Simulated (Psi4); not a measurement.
# N2O (nitrous oxide) at revPBE/cc-pVTZ

Aim: the vertical ionisation energy of N2O (nitrous oxide) at revPBE/cc-pVTZ, from 2 runs. 

Program for the calculation: Psi4 1.11.

8 further runs of the same task are left out: 6 that didn't finish, 2 set aside as unsound or not needed.

**Experimental background.**

NIST CCCBDB quotes, for the gas: dipole moment 0.17 D.

How close the calculation comes is told below.

## Step 1: The structure to begin with

N2O has 3 atoms, charge 0, and is taken as a singlet. As SMILES, `N#[N+][O-]`. Geometry: relaxed at PBE0-D4/def2-TZVP.

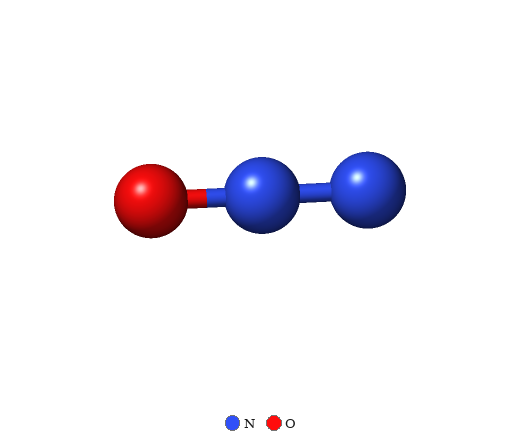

Viewed from a chosen angle; nitrogen blue, oxygen red.

## Step 2: The energy at revPBE/cc-pVTZ

n2o_ase.py

```python
import numpy as np
from ase.calculators.psi4 import Psi4
from ase import Atoms

a = Atoms(['N', 'N', 'O'], positions=[
    [-0.511700, 1.001300, -0.167900],
    [-0.008400, 0.016500, -0.002800],
    [0.520100, -1.017800, 0.170700],
])
calc = Psi4(atoms=a, method='revpbe', basis='cc-pVTZ', memory='1600MB', num_threads=1, charge=0, multiplicity=1, label='calc')
calc.psi4.set_options({'puream': True, 'e_convergence': 1e-09, 'd_convergence': 1e-08, 'scf_type': 'pk', 'dft_radial_points': 99, 'dft_spherical_points': 590})
a.calc = calc

print(f'energy: {a.get_potential_energy():.6f} eV')
```

Launch:

```sh
$ python n2o_ase.py
```

calc.dat, cut to the lines that bear on the results:

```text
[...]
  Running in c1 symmetry.
[...]
  Nuclear repulsion =   61.347861729966482
[...]
  Multiplicity = 1
[...]
  Nalpha       = 11
  Nbeta        = 11
[...]
    Number of basis functions: 90
[...]
   @RKS iter   1:  -184.58739246624739   -4.24307e-02   6.33028e-03 DIIS/ADIIS
[...]
   @RKS iter  11:  -184.70355211009903   -8.29914e-12   1.43767e-09 DIIS
[...]
    Orbital Energies [Eh]
    ---------------------
    Doubly Occupied:
       1A    -18.860474     2A    -14.205120     3A    -14.075539
       4A     -1.158885     5A     -1.004027     6A     -0.542433
       7A     -0.510545     8A     -0.510545     9A     -0.413270
      10A     -0.300295    11A     -0.300295
[...]
  @RKS Final Energy:  -184.70355211009903
   => Energetics <=
    Nuclear Repulsion Energy =             61.3478617299664819
    One-Electron Energy =                -372.2755744610265083
    Two-Electron Energy =                 148.5055020879093490
    DFT Exchange-Correlation Energy =     -22.2813414669483727
    Empirical Dispersion Energy =           0.0000000000000000
    VV10 Nonlocal Energy =                  0.0000000000000000
    Total Energy =                       -184.7035521100990252
[...]
 Multipole Moments:
 ------------------------------------------------------------------------------------
     Multipole            Electronic (a.u.)      Nuclear  (a.u.)        Total (a.u.)
 ------------------------------------------------------------------------------------
 L = 1.  Multiply by 2.5417464519 to convert [e a0] to [Debye]
 Dipole X            :          0.0312104            0.0040334            0.0352438
 Dipole Y            :         -0.0610319           -0.0078930           -0.0689249
 Dipole Z            :          0.0102122            0.0013238            0.0115360
 Magnitude           :                                                    0.0782678
[...]
```

The script printed:

```text
energy: -5026.039657 eV
```

It took 8.1 s on 1 thread of AMD EPYC 7R43 (Zen 3), shared host; peak memory 0.76 GiB.

## Step 3: The doublet cation: energy and gradient at U-revPBE/cc-pVTZ

calc.inp

```
memory 1600 mb

molecule mol {
  1 2
  N     -0.511700     1.001300    -0.167900
  N     -0.008400     0.016500    -0.002800
  O      0.520100    -1.017800     0.170700
  units angstrom
  symmetry c1
}

set reference uks
set puream true
set e_convergence 1e-09
set d_convergence 1e-08
set scf_type pk
set dft_radial_points 99
set dft_spherical_points 590
set maxiter 100

E, wfn = gradient("revpbe/cc-pVTZ", return_wfn=True)
oeprop(wfn, "MAYER_INDICES", "WIBERG_LOWDIN_INDICES", "QUADRUPOLE", title="REVPBE")
```

Launch:

```sh
$ psi4 -i calc.inp -o calc.out -n 1
```

calc.out, cut to the lines that bear on the results:

```text
[...]
  Running in c1 symmetry.
[...]
  Nuclear repulsion =   61.347861729966489
[...]
  Multiplicity = 2
[...]
  Nalpha       = 11
  Nbeta        = 10
[...]
    Number of basis functions: 90
[...]
   @UKS iter   1:  -184.17283675195341    3.72125e-01   4.42439e-03 DIIS/ADIIS
[...]
   @UKS iter  13:  -184.23463365993624   -2.70006e-12   5.70879e-09 DIIS
[...]
   @S^2 Observed:                7.587247702E-01
[...]
  @UKS Final Energy:  -184.23463365993624
   => Energetics <=
    Nuclear Repulsion Energy =             61.3478617299664890
    One-Electron Energy =                -363.9415341276859976
    Two-Electron Energy =                 140.2501953873785681
    DFT Exchange-Correlation Energy =     -21.8911566495953060
    Empirical Dispersion Energy =           0.0000000000000000
    VV10 Nonlocal Energy =                  0.0000000000000000
    Total Energy =                       -184.2346336599362360
[...]
  -Total Gradient:
     Atom            X                  Y                   Z
    ------   -----------------  -----------------  -----------------
       1       -0.000003001565    -0.000003664733    -0.091483984693
       2        0.000003380968     0.000004114750     0.058101647653
       3       -0.000000379654    -0.000000450323     0.033384281702
[...]
 Multipole Moments:
 ------------------------------------------------------------------------------------
     Multipole            Electronic (a.u.)      Nuclear  (a.u.)        Total (a.u.)
 ------------------------------------------------------------------------------------
 L = 1.  Multiply by 2.5417464519 to convert [e a0] to [Debye]
 Dipole X            :          0.0000253           -0.0000005            0.0000248
 Dipole Y            :          0.0000311           -0.0000006            0.0000306
 Dipole Z            :          0.0201250           -0.0089621            0.0111628
 Magnitude           :                                                    0.0111629
 L = 2.  Multiply by 1.3450342976 to convert [e a0^2] to [Debye ang]
 Quadrupole XX       :         -9.5631045            0.0000001           -9.5631044
 Quadrupole XY       :          0.3629891            0.0000002            0.3629893
[...]
```

Run time: 18 s. Hardware: 1 thread of AMD EPYC 7R43 (Zen 3), shared host; peak memory 0.74 GiB.

## Step 4: Outcome

At revPBE/cc-pVTZ:

| quantity | value |
| --- | --- |
| singlet N2O: total energy | -184.70355 Eh |
| singlet N2O: dipole moment | 0.20 D |
| singlet N2O: HOMO energy | -8.17 eV |
| singlet N2O: LUMO energy | -1.08 eV |
| singlet N2O: HOMO–LUMO gap | 7.09 eV |
| doublet cation: total energy | -184.23463 Eh |
| doublet cation: HOMO energy (highest over α and β) | -17.88 eV |
| doublet cation: LUMO energy (lowest over α and β) | -17.33 eV |
| doublet cation: ⟨S²⟩ | 0.759 |
| doublet cation: largest force on an atom | 4.704 eV/Å |
| vertical ionisation energy (to the doublet cation) | 12.760 eV |

In words: Removing an electron at fixed nuclei costs 12.76 eV (1231 kJ/mol). The negative HOMO energy of the first species, 8.17 eV, lies 4.59 eV below that difference. At revPBE/cc-pVTZ: The measured dipole moment is 0.17 D (NIST CCCBDB); the computed value is 0.03 D (17 %) too high.
